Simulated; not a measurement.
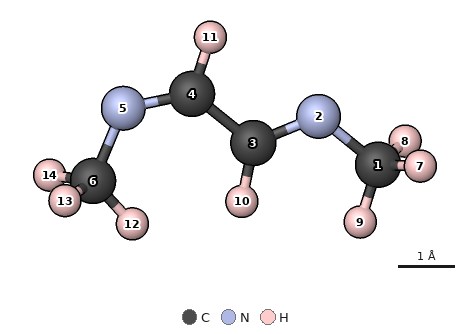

Figure 1. The input geometry (ball-and-stick view, seen at a tilt; atoms are numbered from 1 in the order of the input). Bond lengths as drawn: C–C 1.47 Å, C–H 1.09 to 1.10 Å and C–N 1.27 to 1.44 Å.

**Run report: C₄H₈N₂, molecular dynamics (part 1 of 2)**

- system: C₄H₈N₂
- method: RKS PBE-d3bjatm/6-31G*

The geometry comes from this level: PBE0-D4/def2-TZVP. Figures and captions count atoms from 1; the log counts them from 0 in places.

## Output
```
Functional definition: PBE
  name "PBE"
  cite "Perdew, Burke & Ernzerhof, Phys. Rev. Lett. 77, 3865 (1996) doi:10.1103/PhysRevLett.77.3865"
  parent pbe
  parameter kappa = 0.804
  parameter beta = 0.06672455060314922
  exchange = pbe_x(kappa = kappa, mu = beta*pi^2/3)
  correlation = pbe_c(beta = beta)
1372 factors; their error is unknown
mean field evaluation 1: about -7237.6722 eV, gradient 6.5e1 eV
mean field evaluation 2: about -7224.9428 eV, gradient 9.7e1 eV
mean field evaluation 4: about -7247.7646 eV, gradient 5.4e0 eV
mean field evaluation 8: about -7247.8354 eV, gradient 1.7e-1 eV
mean field evaluation 16: about -7247.7367 eV, gradient 5.3e-3 eV
mean field -7247.73670546 eV, -266.3494112333 hartree, gradient 2.1e-5 eV, S^2 0.000000; 0 other end points of the search recorded, 0 dependent functions left out
the calculation of the forces begins
reference -7247.73673093 eV, -266.3494121691 hartree; 23, 23 occupied and 83, 83 virtual orbitals, 1372 factors
md step     0: t =     0.00 fs  T =   300.0 K  F+E_penalty+E_count = -7248.01204405 eV  E_kin = 0.465336 eV  conserved = -7247.54670805 eV  (32 SCF iters)
these checks for a lower state are left out or cut short: starts, cluster_reference, orbital_swaps, neighbouring_geometries, increment
1372 factors; their error is unknown
mean field -7247.38965114 eV, -266.3366572223 hartree, gradient 1.5e-5 eV, S^2 0.000000; 0 other end points of the search recorded, 0 dependent functions left out
[... from here on the field's lines of each further geometry are left out, up to the last ...]
md step     1: t =     2.00 fs  T =   157.7 K  F+E_penalty+E_count = -7247.66537671 eV  E_kin = 0.244659 eV  conserved = -7247.42071786 eV  (32 SCF iters, 3 dispersion substeps)
md step     2: t =     4.00 fs  T =   202.0 K  F+E_penalty+E_count = -7247.82922930 eV  E_kin = 0.313359 eV  conserved = -7247.51587049 eV  (33 SCF iters, 3 dispersion substeps)
md step     3: t =     6.00 fs  T =   146.8 K  F+E_penalty+E_count = -7247.71166592 eV  E_kin = 0.227763 eV  conserved = -7247.48390243 eV  (33 SCF iters, 3 dispersion substeps)
md step     4: t =     8.00 fs  T =    92.6 K  F+E_penalty+E_count = -7247.58647410 eV  E_kin = 0.143562 eV  conserved = -7247.44291256 eV  (33 SCF iters, 3 dispersion substeps)
md step     5: t =    10.00 fs  T =   249.3 K  F+E_penalty+E_count = -7247.92169513 eV  E_kin = 0.386632 eV  conserved = -7247.53506350 eV  (33 SCF iters, 3 dispersion substeps)
md step     6: t =    12.00 fs  T =   171.1 K  F+E_penalty+E_count = -7247.71487672 eV  E_kin = 0.265419 eV  conserved = -7247.44945762 eV  (34 SCF iters, 3 dispersion substeps)
md step     7: t =    14.00 fs  T =   191.6 K  F+E_penalty+E_count = -7247.80647669 eV  E_kin = 0.297135 eV  conserved = -7247.50934171 eV  (32 SCF iters, 3 dispersion substeps)
md step     8: t =    16.00 fs  T =   193.3 K  F+E_penalty+E_count = -7247.80207204 eV  E_kin = 0.299778 eV  conserved = -7247.50229410 eV  (33 SCF iters, 3 dispersion substeps)
md step     9: t =    18.00 fs  T =    91.0 K  F+E_penalty+E_count = -7247.59661867 eV  E_kin = 0.141163 eV  conserved = -7247.45545592 eV  (32 SCF iters, 3 dispersion substeps)
md step    10: t =    20.00 fs  T =   201.7 K  F+E_penalty+E_count = -7247.82701994 eV  E_kin = 0.312828 eV  conserved = -7247.51419229 eV  (33 SCF iters, 3 dispersion substeps)
md step    11: t =    22.00 fs  T =   170.8 K  F+E_penalty+E_count = -7247.76045198 eV  E_kin = 0.264933 eV  conserved = -7247.49551888 eV  (33 SCF iters, 3 dispersion substeps)
md step    12: t =    24.00 fs  T =   133.4 K  F+E_penalty+E_count = -7247.69089004 eV  E_kin = 0.206885 eV  conserved = -7247.48400521 eV  (33 SCF iters, 3 dispersion substeps)
md step    13: t =    26.00 fs  T =   197.9 K  F+E_penalty+E_count = -7247.82261150 eV  E_kin = 0.306950 eV  conserved = -7247.51566150 eV  (33 SCF iters, 3 dispersion substeps)
md step    14: t =    28.00 fs  T =   103.9 K  F+E_penalty+E_count = -7247.62892758 eV  E_kin = 0.161094 eV  conserved = -7247.46783348 eV  (33 SCF iters, 3 dispersion substeps)
md step    15: t =    30.00 fs  T =   178.3 K  F+E_penalty+E_count = -7247.76839590 eV  E_kin = 0.276499 eV  conserved = -7247.49189685 eV  (34 SCF iters, 3 dispersion substeps)
md step    16: t =    32.00 fs  T =   209.8 K  F+E_penalty+E_count = -7247.85236380 eV  E_kin = 0.325417 eV  conserved = -7247.52694695 eV  (33 SCF iters, 3 dispersion substeps)
md step    17: t =    34.00 fs  T =   126.0 K  F+E_penalty+E_count = -7247.65421269 eV  E_kin = 0.195484 eV  conserved = -7247.45872856 eV  (33 SCF iters, 3 dispersion substeps)
md step    18: t =    36.00 fs  T =   199.1 K  F+E_penalty+E_count = -7247.82882612 eV  E_kin = 0.308776 eV  conserved = -7247.52005007 eV  (32 SCF iters, 3 dispersion substeps)
md step    19: t =    38.00 fs  T =   108.3 K  F+E_penalty+E_count = -7247.64470936 eV  E_kin = 0.167961 eV  conserved = -7247.47674840 eV  (54 SCF iters, 3 dispersion substeps)
the calculation of the forces begins
reference -7247.38982222 eV, -266.3366635093 hartree; 23, 23 occupied and 83, 83 virtual orbitals, 1372 factors
1372 factors; their error is unknown
mean field evaluation 192: about -7247.4949 eV, gradient 5.1e-1 eV
mean field -7247.38979647 eV, -266.3366625629 hartree, gradient 2.6e-5 eV, S^2 0.000000; 1 other end points of the search recorded, 0 dependent functions left out
the calculation of the forces begins
reference -7247.38982222 eV, -266.3366635093 hartree; 23, 23 occupied and 83, 83 virtual orbitals, 1372 factors
md step    20: t =    40.00 fs  T =   125.7 K  F+E_penalty+E_count = -7247.66455398 eV  E_kin = 0.195035 eV  conserved = -7247.46951898 eV  (54 SCF iters, 3 dispersion substeps)
```

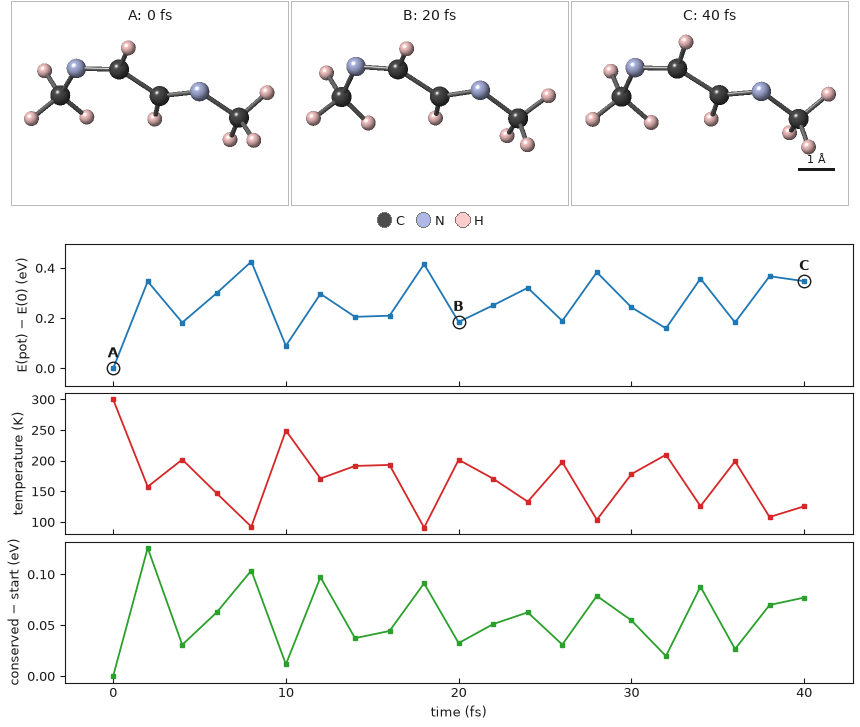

Figure 2. Frames of the molecular dynamics (ball-and-stick, seen at a tilt) above the curves, on which the letters mark them. The trajectory kept here has 21 frames over 40 fs. The temperature starts at 300 K, ranges from 91 to 300 K and averages 160 K over the second half. The potential energy ends 0.347 eV above its first value. The conserved quantity stays within 0.13 eV. After an unweighted best fit of the last frame on the first, the root-mean-square displacement is 0.18 Å, and H7 has moved furthest (0.30 Å).

```
Total energy: -7247.66457974 eV, -266.3467606618 hartree
Atom 0 at     0.069442    -1.338369     2.306239 Å, force    -0.545236    -1.239738    -2.115289 eV/Å
Atom 1 at     0.947784    -0.805176     1.262087 Å, force     0.199913    -0.102500    -0.077742 eV/Å
Atom 2 at     0.386811    -0.155146     0.310474 Å, force     0.039122     0.431743    -0.309657 eV/Å
Atom 3 at     1.072472     0.400379    -0.874308 Å, force     2.363007    -1.118337     0.465160 eV/Å
Atom 4 at     0.574862     0.971819    -1.907362 Å, force     0.512717     0.283455    -0.048404 eV/Å
Atom 5 at    -0.825023     1.236532    -2.020478 Å, force    -1.528849    -2.379276     1.072680 eV/Å
Atom 6 at     0.222135    -0.773675     3.181873 Å, force     0.248185     0.768938     1.676312 eV/Å
Atom 7 at     0.368494    -2.393007     2.454357 Å, force     0.109564     0.135122     0.339398 eV/Å
Atom 8 at    -1.032355    -1.383585     2.049865 Å, force     0.551365     0.405160     0.058263 eV/Å
Atom 9 at    -0.670653     0.051481     0.313669 Å, force    -1.138509    -0.093244     0.198704 eV/Å
Atom 10 at     2.215403     0.164378    -0.892052 Å, force    -1.549793     0.494207     0.006628 eV/Å
Atom 11 at    -1.476279     0.931909    -1.084905 Å, force     0.747787     0.332007    -1.534611 eV/Å
Atom 12 at    -1.011115     2.275919    -2.153646 Å, force    -0.081066     1.339017    -0.529345 eV/Å
Atom 13 at    -1.185216     0.645026    -2.926929 Å, force     0.071791     0.743445     0.797903 eV/Å
Dipole moment:    -0.481557    -0.042745     0.224153 e Å
```

## Trajectory as extended XYZ (Å, eV, eV/Å), 21 frames, from step=0 to step=20
```
14
Properties=species:S:1:pos:R:3:forces:R:3 step=0 time_fs=0.0 energy=-7248.01204 temperature=300.0
C     0.1700   -1.3244    2.3197   -0.0247   0.0264  -0.0429
N     0.9126   -0.7810    1.2186    1.0323  -0.5454   0.7774
C     0.2748   -0.1944    0.2967   -0.3722   0.4607  -0.7482
C     1.0284    0.3650   -0.8348    0.1208  -0.4952   0.8549
N     0.6042    0.9819   -1.8559    0.0334   0.6652  -1.1867
C    -0.7929    1.2437   -2.0700    0.0100  -0.0273   0.0480
H     0.5345   -0.8783    3.2494    0.1183   0.1459   0.3357
H     0.3728   -2.3969    2.3906    0.0627  -0.3773   0.0403
H    -0.9156   -1.1675    2.2464   -0.4283   0.0278   0.0309
H    -0.8169   -0.0968    0.3266   -0.4558   0.0680  -0.0360
H     2.1056    0.2074   -0.7500    0.3910  -0.0621   0.0408
H    -1.4857    0.8779   -1.3049   -0.3187  -0.1139   0.2574
H    -0.9265    2.3246   -2.1711   -0.0586   0.3714  -0.0391
H    -1.0783    0.8096   -3.0325   -0.1104  -0.1442  -0.3325
14
Properties=species:S:1:pos:R:3:forces:R:3 step=1 time_fs=2.0 energy=-7247.66538 temperature=157.7
C     0.1618   -1.3224    2.3083    0.6272   0.5865   1.4900
N     0.9170   -0.7859    1.2195    0.7249  -0.1224   0.2270
C     0.2854   -0.1892    0.2811   -1.2815   0.0018   0.6432
C     1.0332    0.3722   -0.8182   -3.0162   0.2521  -0.3644
N     0.5979    0.9721   -1.8582    0.4564   0.6160  -0.9156
C    -0.7915    1.2381   -2.0610    1.1016   2.4954  -0.7475
H     0.5274   -0.8686    3.3080   -0.3996  -0.3545  -1.2188
H     0.3958   -2.3867    2.4153   -0.1003  -0.3874  -0.0616
H    -0.9200   -1.1555    2.2256   -0.4583  -0.0788   0.0506
H    -0.8364   -0.0870    0.3279    0.4509  -0.0013  -0.1350
H     2.0311    0.2021   -0.7665    3.6873  -0.5205   0.2443
H    -1.4393    0.8766   -1.3357   -1.7283  -0.6954   1.9175
H    -0.9442    2.3721   -2.1930    0.2051  -1.1867   0.2795
H    -1.0995    0.8255   -2.9912   -0.2691  -0.6050  -1.4093
14
Properties=species:S:1:pos:R:3:forces:R:3 step=2 time_fs=4.0 energy=-7247.82923 temperature=202.0
C     0.1557   -1.3185    2.3017    0.3204   0.1820   1.6948
N     0.9233   -0.7911    1.2210    0.3239   0.3115  -0.3429
C     0.2920   -0.1840    0.2675   -1.4871  -0.5816   2.0299
C     1.0282    0.3802   -0.8027    0.4180   0.0473  -1.4388
N     0.5928    0.9641   -1.8630    0.7363   0.4856  -0.4451
C    -0.7866    1.2406   -2.0543   -0.7103   1.3869  -0.4470
H     0.5049   -0.8725    3.3200   -0.3976  -0.2726  -1.4176
H     0.4150   -2.3913    2.4377   -0.3432   0.0710  -0.2094
H    -0.9420   -1.1465    2.2067    0.0741  -0.2513   0.0992
H    -0.8386   -0.0773    0.3241    0.7394  -0.0467  -0.1624
H     2.0978    0.1768   -0.7737    0.4740   0.0533   0.1664
H    -1.4590    0.8487   -1.2931   -0.5327   0.1095   0.4842
H    -0.9541    2.3742   -2.2041    0.2729  -1.2603   0.4177
H    -1.1311    0.8182   -3.0038    0.1120  -0.2346  -0.4291
14
Properties=species:S:1:pos:R:3:forces:R:3 step=3 time_fs=6.0 energy=-7247.71167 temperature=146.8
C     0.1506   -1.3140    2.3005   -0.3535  -0.5779   0.5964
N     0.9305   -0.7955    1.2215   -0.0226   0.5968  -0.6855
C     0.2937   -0.1807    0.2604   -0.7337  -0.9870   2.7713
C     1.0247    0.3883   -0.7919    2.8718  -0.1698  -2.3003
N     0.5898    0.9574   -1.8690    0.8780   0.3451   0.0702
C    -0.7840    1.2475   -2.0491   -2.2101  -1.1522  -0.1101
H     0.4673   -0.8869    3.2777    0.0408   0.3235  -0.2783
H     0.4210   -2.3932    2.4521   -0.4713   0.3074  -0.3152
H    -0.9611   -1.1472    2.1915    0.4660  -0.3493   0.1117
H    -0.8126   -0.0693    0.3140    0.1457  -0.0354  -0.0929
H     2.1827    0.1535   -0.7745   -1.9284   0.5355   0.1695
H    -1.4991    0.8250   -1.2319    0.6838   0.8446  -1.0299
H    -0.9535    2.3281   -2.1993    0.1128   0.0932   0.2989
H    -1.1584    0.8019   -3.0329    0.5206   0.2256   0.7942
14
Properties=species:S:1:pos:R:3:forces:R:3 step=4 time_fs=8.0 energy=-7247.58647 temperature=92.6
C     0.1443   -1.3114    2.3013   -0.7765  -1.2250  -1.1555
N     0.9377   -0.7983    1.2202   -0.2922   0.6541  -0.6924
C     0.2931   -0.1806    0.2623    0.5166  -0.9462   2.5491
C     1.0303    0.3959   -0.7884    2.7897  -0.3017  -2.3925
N     0.5891    0.9517   -1.8748    0.8993   0.3080   0.3548
C    -0.7884    1.2508   -2.0443   -2.0780  -2.9839   0.1526
H     0.4312   -0.8889    3.2247    0.6177   1.1073   1.4839
H     0.4089   -2.3834    2.4543   -0.3740   0.0814  -0.2669
H    -0.9624   -1.1612    2.1807    0.3158  -0.2794   0.0457
H    -0.7809   -0.0627    0.3004   -0.8518   0.0056   0.0337
H     2.1937    0.1507   -0.7688   -2.0651   0.6119   0.1302
H    -1.5131    0.8336   -1.2102    0.8913   0.8731  -1.2716
H    -0.9486    2.2855   -2.1830   -0.1202   1.7840   0.0418
H    -1.1657    0.7942   -3.0315    0.5272   0.3109   0.9871
14
Properties=species:S:1:pos:R:3:forces:R:3 step=5 time_fs=10.0 energy=-7247.92169 temperature=249.3
C     0.1356   -1.3127    2.2983   -0.0034  -0.4934  -0.4896
N     0.9440   -0.7992    1.2169   -0.4773   0.4403  -0.3271
C     0.2942   -0.1835    0.2723    0.6961  -0.3468   1.5430
C     1.0449    0.4025   -0.7927    0.3702  -0.2928  -1.7402
N     0.5910    0.9468   -1.8797    0.7978   0.3863   0.3309
C    -0.7996    1.2444   -2.0390   -0.8854  -1.0502   0.0633
H     0.4187   -0.8484    3.2285    0.3537   0.6087   0.7602
H     0.3826   -2.3704    2.4464   -0.0929  -0.3804  -0.0552
H    -0.9516   -1.1860    2.1716   -0.2767  -0.0530  -0.0846
H    -0.7819   -0.0559    0.2880   -0.7677  -0.0632   0.1312
H     2.1256    0.1714   -0.7582   -0.0487   0.2648   0.0455
H    -1.4929    0.8756   -1.2372    0.1677   0.2687  -0.2762
H    -0.9483    2.3113   -2.1651    0.0556   0.7203   0.0365
H    -1.1529    0.7985   -2.9924    0.1109  -0.0094   0.0623
14
Properties=species:S:1:pos:R:3:forces:R:3 step=6 time_fs=12.0 energy=-7247.71488 temperature=171.1
C     0.1268   -1.3156    2.2938    0.8626   0.5113   0.9935
N     0.9491   -0.7989    1.2128   -0.5326   0.0066   0.3468
C     0.2975   -0.1876    0.2873   -0.1928   0.5314   0.1539
C     1.0607    0.4081   -0.8025   -3.5820  -0.0165  -0.9006
N     0.5950    0.9430   -1.8836    0.5007   0.5182   0.1450
C    -0.8136    1.2347   -2.0335    1.3383   2.0542  -0.5561
H     0.4198   -0.7847    3.2614   -0.2153  -0.4968  -0.8497
H     0.3527   -2.3720    2.4364    0.1607  -0.4772   0.1553
H    -0.9514   -1.2127    2.1592   -0.5779   0.1796  -0.1612
H    -0.8122   -0.0515    0.2807    0.2842  -0.2235   0.2115
H     2.0557    0.2022   -0.7457    3.4936  -0.4102   0.0741
H    -1.4663    0.9279   -1.2747   -1.3203  -0.6847   1.6669
H    -0.9459    2.3646   -2.1458    0.2433  -0.9966   0.0177
H    -1.1358    0.8024   -2.9508   -0.4625  -0.4958  -1.2972
14
Properties=species:S:1:pos:R:3:forces:R:3 step=7 time_fs=14.0 energy=-7247.80648 temperature=191.6
C     0.1208   -1.3168    2.2925    0.6458   0.4308   1.2361
N     0.9527   -0.7986    1.2096   -0.4386  -0.4369   1.0138
C     0.3001   -0.1899    0.3028   -0.7100   1.1718  -1.0812
C     1.0650    0.4138   -0.8152   -1.2174  -0.8275   0.1984
N     0.6004    0.9406   -1.8871   -0.0410   0.6809  -0.1442
C    -0.8233    1.2315   -2.0297    1.1992   2.0756  -0.4700
H     0.4127   -0.7400    3.2619   -0.4053  -0.9743  -1.2308
H     0.3289   -2.3919    2.4323    0.2320   0.0528   0.2206
H    -0.9733   -1.2326    2.1407   -0.0540   0.2691  -0.0908
H    -0.8317   -0.0557    0.2815    0.8601  -0.2902   0.2705
H     2.1195    0.2173   -0.7305    0.9742   0.0418  -0.1037
H    -1.4902    0.9540   -1.2484   -0.8225  -0.6004   1.1094
H    -0.9342    2.3797   -2.1258    0.2100  -1.3654  -0.1184
H    -1.1364    0.7873   -2.9589   -0.4325  -0.2282  -0.8097
```

Time and hardware: a run of the calculation behind this (14 atoms in its input) took 22 s of wall time on 4 threads of Arm Neoverse V2. Launch command: `dft run in.yaml --threads 4 --pin off --events-out ev --progress --plain --max-ram 10444MiB`. The host was shared, so the time is rough. The program was a development build.
